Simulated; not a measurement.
# Au, Au65 defect cell: relaxing cell and atoms and single point, part 2 of 2

Aim: for Au, Au65 defect cell, 3 runs in a chain (relaxing cell and atoms and single point).

DFT PBEsol, scalar-relativistic, plane waves, PAW. Earlier steps stand in the parts before.

## 4. Relaxing cell and atoms: Au65 defect cell

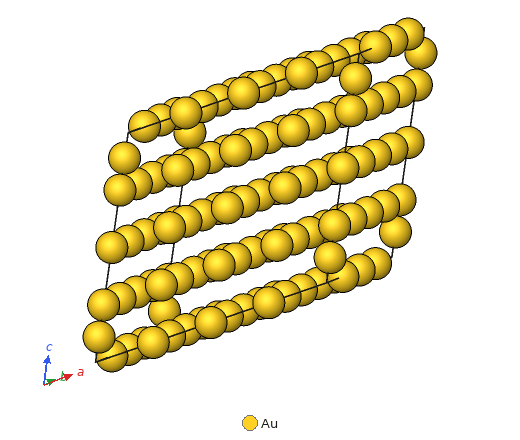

The structure of this step (gold amber).

It takes the final geometry of step 3: 1 atom is set at new places; Au added.

File input.yaml:

```yaml
crystal:
  lattice:
    - [0.0, 8.1672427397, 8.1672427397]
    - [8.1672427397, 0.0, 8.1672427397]
    - [8.1672427397, 8.1672427397, 0.0]
  atoms:
    - { symbol: Au, position: [0.0, 0.0, -0.11] }
    - { symbol: Au, position: [0.0, 0.0, 0.25] }
    - { symbol: Au, position: [0.0, 0.0, 0.5] }
    - { symbol: Au, position: [0.0, 0.0, 0.75] }
    - { symbol: Au, position: [0.0, 0.25, 0.0] }
    - { symbol: Au, position: [0.0, 0.25, 0.25] }
    - { symbol: Au, position: [0.0, 0.25, 0.5] }
    - { symbol: Au, position: [0.0, 0.25, 0.75] }
    - { symbol: Au, position: [0.0, 0.5, 0.0] }
    - { symbol: Au, position: [0.0, 0.5, 0.25] }
    - { symbol: Au, position: [0.0, 0.5, 0.5] }
    - { symbol: Au, position: [0.0, 0.5, 0.75] }
    - { symbol: Au, position: [0.0, 0.75, 0.0] }
    - { symbol: Au, position: [0.0, 0.75, 0.25] }
    - { symbol: Au, position: [0.0, 0.75, 0.5] }
    - { symbol: Au, position: [0.0, 0.75, 0.75] }
    - { symbol: Au, position: [0.25, 0.0, 0.0] }
    - { symbol: Au, position: [0.25, 0.0, 0.25] }
    - { symbol: Au, position: [0.25, 0.0, 0.5] }
    - { symbol: Au, position: [0.25, 0.0, 0.75] }
    - { symbol: Au, position: [0.25, 0.25, 0.0] }
    - { symbol: Au, position: [0.25, 0.25, 0.25] }
    - { symbol: Au, position: [0.25, 0.25, 0.5] }
    - { symbol: Au, position: [0.25, 0.25, 0.75] }
    - { symbol: Au, position: [0.25, 0.5, 0.0] }
    - { symbol: Au, position: [0.25, 0.5, 0.25] }
    - { symbol: Au, position: [0.25, 0.5, 0.5] }
    - { symbol: Au, position: [0.25, 0.5, 0.75] }
    - { symbol: Au, position: [0.25, 0.75, 0.0] }
    - { symbol: Au, position: [0.25, 0.75, 0.25] }
    - { symbol: Au, position: [0.25, 0.75, 0.5] }
    - { symbol: Au, position: [0.25, 0.75, 0.75] }
    - { symbol: Au, position: [0.5, 0.0, 0.0] }
    - { symbol: Au, position: [0.5, 0.0, 0.25] }
    - { symbol: Au, position: [0.5, 0.0, 0.5] }
    - { symbol: Au, position: [0.5, 0.0, 0.75] }
    - { symbol: Au, position: [0.5, 0.25, 0.0] }
    - { symbol: Au, position: [0.5, 0.25, 0.25] }
    - { symbol: Au, position: [0.5, 0.25, 0.5] }
    - { symbol: Au, position: [0.5, 0.25, 0.75] }
    - { symbol: Au, position: [0.5, 0.5, 0.0] }
    - { symbol: Au, position: [0.5, 0.5, 0.25] }
    - { symbol: Au, position: [0.5, 0.5, 0.5] }
    - { symbol: Au, position: [0.5, 0.5, 0.75] }
    - { symbol: Au, position: [0.5, 0.75, 0.0] }
    - { symbol: Au, position: [0.5, 0.75, 0.25] }
    - { symbol: Au, position: [0.5, 0.75, 0.5] }
    - { symbol: Au, position: [0.5, 0.75, 0.75] }
    - { symbol: Au, position: [0.75, 0.0, 0.0] }
    - { symbol: Au, position: [0.75, 0.0, 0.25] }
    - { symbol: Au, position: [0.75, 0.0, 0.5] }
    - { symbol: Au, position: [0.75, 0.0, 0.75] }
    - { symbol: Au, position: [0.75, 0.25, 0.0] }
    - { symbol: Au, position: [0.75, 0.25, 0.25] }
    - { symbol: Au, position: [0.75, 0.25, 0.5] }
    - { symbol: Au, position: [0.75, 0.25, 0.75] }
    - { symbol: Au, position: [0.75, 0.5, 0.0] }
    - { symbol: Au, position: [0.75, 0.5, 0.25] }
    - { symbol: Au, position: [0.75, 0.5, 0.5] }
    - { symbol: Au, position: [0.75, 0.5, 0.75] }
    - { symbol: Au, position: [0.75, 0.75, 0.0] }
    - { symbol: Au, position: [0.75, 0.75, 0.25] }
    - { symbol: Au, position: [0.75, 0.75, 0.5] }
    - { symbol: Au, position: [0.75, 0.75, 0.75] }
    - { symbol: Au, position: [0.0, 0.0, 0.11] }
scf:
  occupations: { method: methfessel_paxton, width: 0.1 }
output:
  forces: true
  stress: false
  eigenvalues: true
hamiltonian:
  xc: pbesol
kpoints:
  mp_grid: { grid: [4, 4, 4] }
relax:
  f_tol: 0.02
  adjacent_minimum: "off"
  escape_saddle: false
  cell: { stress_tol: 0.05 }
```

Run with:

```bash
$ dft run input.yaml --threads 8 --pin off --max-ram 24576MiB --backend cpu --events-out ev --progress --plain --runs-dir out
```

Standard output:

```text
Warning: RAYON_NUM_THREADS=8 ignored (pool sized by the plan → 8); use --threads N
Engine: dft, x86_64-unknown-linux-gnu
Pseudopotentials: kind: paw
Pseudopotential: Au, paw, valence charge 19, recommended cutoff 420 eV (normal), Au.paw
Functional definition: PBEsol
  exchange = pbesol_x
  correlation = pbesol_c
Crystal: 65 atoms, lattice volume = 1089.573 Å³
Basis set: ecut = 420 eV, 21331 PW (Γ), exchange–correlation on 160×160×160 points (8 copies of the dense FFT grid, shifted against one another)
Bands: 741, of which v1, the nominal top of the filled ones, is band 618 counted from 1 (617 counted from 0)
Symmetry: 8 space group operations
Space group: Immm (ITA 71), of the structure as read, at distance tolerance 1.0e-4 Å
k-points: 18 of 64
Non-local potential: Au, projectors of the file, l = 0: 3, l = 1: 2, l = 2: 2, l = 3: 1
PAW form: soft (Blöchl's): semilocal exchange-correlation on the pseudo side does not see the compensation charge
PAW frozen core: Au, regenerated for the run's functional, and the local potential with it (the file was generated under x = pbe(κ = 0.804, μ = 0.2195149727645171), c = pbe(β = 0.06672455060314922))
PAW one-centre angular grid: Au, 590 points (default); XC on 64 Gauss nodes
Initial density: superposition of atomic densities (neutral atoms: chi_scale 0, normalization atom), corrected by the library's trained network
Initial wavefunctions: pseudopotential atomic-orbital guess
Functional: x = pbesol(κ = 0.804, μ = 0.12345679012345678), c = pbesol(β = 0.046)
SCF iter   1: F=—  HF=-845405.061936 eV  |F-HF|=—  |Δ(HF+E_count)|=         —  Δρ=1.27e-2  dr2=3.16e0  ethr=1.77e-3  ⟨swp⟩=5.0  Hψ=46552  notcnv=0  defer=998
preconditioner: auto → Kerker (q_TF=auto, 2.786 Å⁻¹)  [metal: Δε(μ)=0.004 eV  Ē_g=10.639 eV  σ=0.100 eV  W_gap=0.04  n_scr=410 (ndim 8)  ℏωp=30.1 eV  f_vac=0.000  D(μ)=20.16/eV (n_scr^D=112)]
SCF iter   2: F=—  HF=-845404.675605 eV  |F-HF|=—  |Δ(HF+E_count)|=   3.86e-1  S|Δr|=    0.00e0  Δρ=6.71e-3  dr2=1.18e0  ethr=2.56e-4  ⟨swp⟩=2.0  Hψ=19331  notcnv=0  defer=1409
SCF iter   3: F=—  HF=-845404.489343 eV  |F-HF|=—  |Δ(HF+E_count)|=   1.86e-1  S|Δr|=    0.00e0  Δρ=1.07e-3  dr2=9.64e-2  ethr=9.56e-5  ⟨swp⟩=2.0  Hψ=22465  notcnv=0  defer=1409
SCF iter   4: F=—  HF=-845404.479289 eV  |F-HF|=—  |Δ(HF+E_count)|=   1.01e-2  S|Δr|=    0.00e0  Δρ=4.18e-4  dr2=1.04e-2  ethr=7.81e-6  ⟨swp⟩=1.9  Hψ=16287  notcnv=0  defer=1445
SCF iter   5: F=—  HF=-845404.477852 eV  |F-HF|=—  |Δ(HF+E_count)|=   1.44e-3  S|Δr|=    0.00e0  Δρ=1.62e-4  dr2=1.41e-3  ethr=8.40e-7  ⟨swp⟩=2.0  Hψ=22445  notcnv=0  defer=1445
SCF iter   6: F=—  HF=-845404.477681 eV  |F-HF|=—  |Δ(HF+E_count)|=   1.71e-4  S|Δr|=    0.00e0  Δρ=4.93e-5  dr2=1.24e-4  ethr=1.14e-7  ⟨swp⟩=2.0  Hψ=21276  notcnv=0  defer=1445
SCF iter   7: F=—  HF=-845404.477701 eV  |F-HF|=—  |Δ(HF+E_count)|=   2.06e-5  S|Δr|=    0.00e0  Δρ=1.81e-5  dr2=1.08e-5  ethr=1.01e-8  ⟨swp⟩=2.0  Hψ=17657  notcnv=0  defer=1445
SCF iter   8: F=—  HF=-845404.480263 eV  |F-HF|=—  |Δ(HF+E_count)|=   2.56e-3  S|Δr|=    0.00e0  Δρ=5.90e-6  dr2=1.32e-6  ethr=8.76e-10  ⟨swp⟩=2.1  Hψ=19507  notcnv=0  defer=1720
SCF iter   9: F=—  HF=-845404.480262 eV  |F-HF|=—  |Δ(HF+E_count)|=   2.05e-7  S|Δr|=    0.00e0  Δρ=1.70e-6  dr2=1.04e-7  ethr=1.07e-10  ⟨swp⟩=2.0  Hψ=17801  notcnv=0  defer=1720
SCF iter  10: F=-845404.480262 eV  HF=-845404.480262 eV  |F-HF|=1.01e-8  |Δ(HF+E_count)|=   1.28e-8  S|Δr|=    0.00e0  Δρ=5.64e-7  dr2=1.19e-8  ethr=8.10e-12  ⟨swp⟩=11.0  Hψ=63432  notcnv=0
SCF 1 converged in 10 iterations: F = -845404.480262 eV  dr2 = 1.19e-8
relax step   1: F+E_penalty+E_count = -845404.48026232 eV  Δ(F+E_penalty+E_count) = +0.000e0 eV  max|allowed force component| = 8.000e1 eV/Å  Δτ_max = 0.0000 Å  P = +22.060 GPa  Ω = 1089.573 Å³  (10 SCF iters, dr2 threshold 1.00e-7 eV, accepted)
[... 15 lines left out ...]
[... 127 lines left out ...]
    - { symbol: Au, position: [-0.008275883814200247, 0.7348915479920897, 0.2679428754701552] }
    - { symbol: Au, position: [-0.004139605169010463, 0.7405764851256872, 0.511839039694814] }
    - { symbol: Au, position: [-0.0041396051690108515, 0.7405764851256875, 0.7517240803485097] }
    - { symbol: Au, position: [0.26510845200791044, 0.008275883814200413, -0.005441460351955557] }
    - { symbol: Au, position: [0.2594235148743128, 0.004139605169010546, 0.24827591965149076] }
    - { symbol: Au, position: [0.2594235148743128, 0.004139605169010546, 0.4881609603051862] }
    - { symbol: Au, position: [0.26510845200791056, 0.008275883814200302, 0.7320571245298447] }
    - { symbol: Au, position: [0.25665426558362664, 0.25665426558362664, -0.0003945021697015494] }
    - { symbol: Au, position: [0.2578388902830861, 0.2578388902830861, 0.24216110971691396] }
    - { symbol: Au, position: [0.25665426558362664, 0.25665426558362664, 0.48708597100244844] }
    - { symbol: Au, position: [0.2536340778204496, 0.2536340778204496, 0.7463659221795504] }
    - { symbol: Au, position: [0.253974666391797, 0.5065497339395426, -0.004032976512211961] }
    - { symbol: Au, position: [0.25397466639179705, 0.5065497339395426, 0.24350857618087257] }
    - { symbol: Au, position: [0.25193843137240435, 0.5012945763788168, 0.4978688474904226] }
    - { symbol: Au, position: [0.2519384313724044, 0.5012945763788168, 0.7488981447583566] }
    - { symbol: Au, position: [0.23655284120789072, 0.7634471587921094, 1.6653345369377348e-16] }
    - { symbol: Au, position: [0.24481420776142104, 0.7551857922385792, 0.2509179756053415] }
    - { symbol: Au, position: [0.2497162304344303, 0.75028376956557, 0.5000000000000002] }
    - { symbol: Au, position: [0.24481420776142093, 0.7551857922385793, 0.7490820243946588] }
    - { symbol: Au, position: [0.5, 5.551115123125783e-17, 2.7755575615628914e-17] }
    - { symbol: Au, position: [0.5006642156886787, 0.0002753044407724503, 0.2495302399352745] }
    - { symbol: Au, position: [0.5000000000000001, 0.0, 0.5] }
    - { symbol: Au, position: [0.49933578431132153, -0.00027530444077247807, 0.7504697600647258] }
    - { symbol: Au, position: [0.5065497339395426, 0.253974666391797, -0.004032976512211961] }
    - { symbol: Au, position: [0.5065497339395426, 0.25397466639179705, 0.24350857618087257] }
    - { symbol: Au, position: [0.5012945763788168, 0.25193843137240435, 0.4978688474904226] }
    - { symbol: Au, position: [0.5012945763788168, 0.2519384313724044, 0.7488981447583566] }
    - { symbol: Au, position: [0.5000000000000001, 0.5000000000000001, 5.551115123125783e-17] }
    - { symbol: Au, position: [0.5000000000000001, 0.5000000000000001, 0.25132767335338363] }
    - { symbol: Au, position: [0.5000000000000001, 0.5000000000000001, 0.5] }
    - { symbol: Au, position: [0.5000000000000001, 0.5000000000000001, 0.7486723266466164] }
    - { symbol: Au, position: [0.49345026606045733, 0.7460253336082028, 0.0040329765122123495] }
    - { symbol: Au, position: [0.4987054236211835, 0.748061568627596, 0.2511018552416435] }
    - { symbol: Au, position: [0.49870542362118353, 0.7480615686275959, 0.5021311525095775] }
    - { symbol: Au, position: [0.4934502660604574, 0.7460253336082028, 0.7564914238191275] }
    - { symbol: Au, position: [0.7348915479920897, -0.008275883814200247, 0.005441460351955529] }
    - { symbol: Au, position: [0.7348915479920897, -0.008275883814200247, 0.2679428754701552] }
    - { symbol: Au, position: [0.7405764851256872, -0.004139605169010463, 0.511839039694814] }
    - { symbol: Au, position: [0.7405764851256875, -0.0041396051690108515, 0.7517240803485097] }
    - { symbol: Au, position: [0.7634471587921094, 0.23655284120789072, 1.6653345369377348e-16] }
    - { symbol: Au, position: [0.7551857922385792, 0.24481420776142104, 0.2509179756053415] }
    - { symbol: Au, position: [0.75028376956557, 0.2497162304344303, 0.5000000000000002] }
    - { symbol: Au, position: [0.7551857922385793, 0.24481420776142093, 0.7490820243946588] }
    - { symbol: Au, position: [0.7460253336082028, 0.49345026606045733, 0.0040329765122123495] }
    - { symbol: Au, position: [0.748061568627596, 0.4987054236211835, 0.2511018552416435] }
    - { symbol: Au, position: [0.7480615686275959, 0.49870542362118353, 0.5021311525095775] }
    - { symbol: Au, position: [0.7460253336082028, 0.4934502660604574, 0.7564914238191275] }
    - { symbol: Au, position: [0.7433457344163734, 0.7433457344163734, 0.0003945021697017159] }
    - { symbol: Au, position: [0.7463659221795506, 0.7463659221795506, 0.25363407782044967] }
    - { symbol: Au, position: [0.7433457344163734, 0.7433457344163734, 0.5129140289975519] }
    - { symbol: Au, position: [0.7421611097169143, 0.7421611097169143, 0.757838890283086] }
    - { symbol: Au, position: [-3.4423118340245347e-19, -3.4423118340245347e-19, 0.09794015593034631] }
```

It took 44 min on 8 threads of Intel Xeon Platinum 8259CL at 2.50GHz (Skylake/Cascade Lake), shared host; peak memory 17 GiB.

Step by step:

| step | energy from step 1 (eV/cell) | largest force component (eV/Å) | pressure (GPa) | volume (Å³) |
| --- | --- | --- | --- | --- |
| 1 | 0.0000 | 79.9993 | 22.06 | 1089.57 |
| 2 | -42.9268 | 16.0970 | 7.85 | 1098.11 |
| 3 | -50.6970 | 4.9237 | 1.72 | 1118.65 |
| 4 | -52.6383 | 0.0940 | -0.07 | 1127.81 |
| 5 | -52.7221 | 0.0978 | -0.16 | 1132.64 |
| 6 | -52.8026 | 0.0564 | 0.21 | 1127.72 |
| 7 | -52.8135 | 0.0183 | 0.02 | 1129.50 |
| 8 | -52.8156 | 0.0059 | -0.02 | 1129.55 |
| 9 | -52.8159 | 0.0012 | 0.00 | 1129.42 |
| 10 | -52.8336 | 0.0010 | 0.02 | 1129.42 |
| 11 | -52.8340 | 0.0024 | 0.00 | 1129.72 |
| 12 | -52.8341 | 0.0024 | 0.00 | 1129.72 |

Step 1 is the start. Steps 10, 12 each repeat the geometry before them on a plane-wave basis chosen anew, so the energy can jump there without any move.

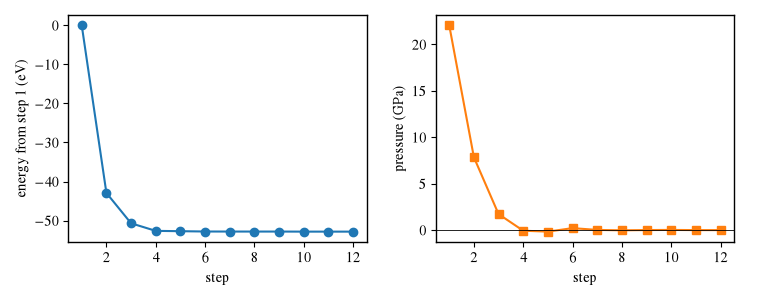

Energy and pressure along the relaxation.

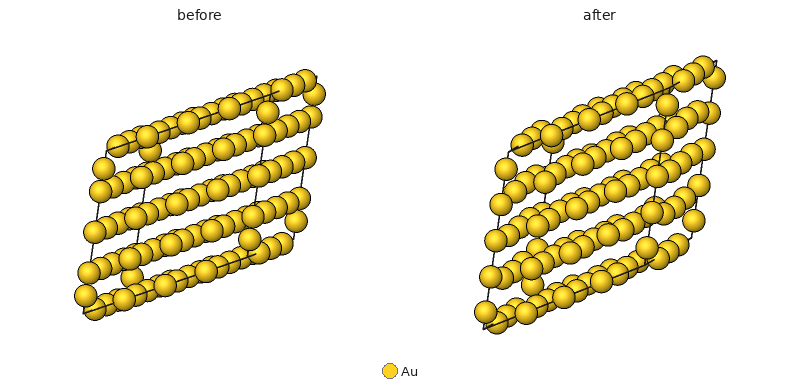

Before and after, at one scale.

|  | before | after | change |
| --- | --- | --- | --- |
| a (Å) | 11.550 | 11.616 | +0.6 % |
| b (Å) | 11.550 | 11.616 | +0.6 % |
| c (Å) | 11.550 | 12.598 | +9.1 % |
| α (°) | 60.00 | 57.16 | -4.7 % |
| β (°) | 60.00 | 57.16 | -4.7 % |
| γ (°) | 60.00 | 57.86 | -3.6 % |
| volume (Å³/atom) | 16.76 | 17.38 | +3.7 % |
| shortest distance (Å) | 1.617 | 2.468 | +52.6 % |
| space group (0.01 Å) | Immm | Immm | same |

Forces and stress were held to the start's 8 operations: a distortion of lower symmetry was not tested.

## 5. Results

The summary covers parts 1 to 2.

| step | system | k mesh | energy (eV) | gap on the mesh (eV) | time |
| --- | --- | --- | --- | --- | --- |
| 2 | Au | 20×20×20 | -13007.100 | 0.00 | 3.8 s |
| 3 | Au | 4×4×4 | -832454.353 | 0.00 | 82 s |
| 4 | Au65 defect cell | 4×4×4 | -845457.315 | 0.00 | 44 min |

Totals of different systems or levels have different zeros; only balanced differences at one level mean anything.

```
                           quantity                                                                      value
relaxed cell, step 2 (conventional)  a = 4.084 Å, b = 4.084 Å, c = 4.084 Å, α = 90.00°, β = 90.00°, γ = 90.00°
```

What this shows: Measured lattice constant a of Au: 4.078 Å (298 K; quoted in “Mechanisms for carbon adsorption on Au(110)-(2*1): A work function analysis”, 2018, arxiv:1805.06931). This calculation gives 4.084 Å (+0.1 %). That is the cell relaxed with PBEsol, without thermal expansion or zero-point motion. The runs treat Au without spin-orbit coupling.
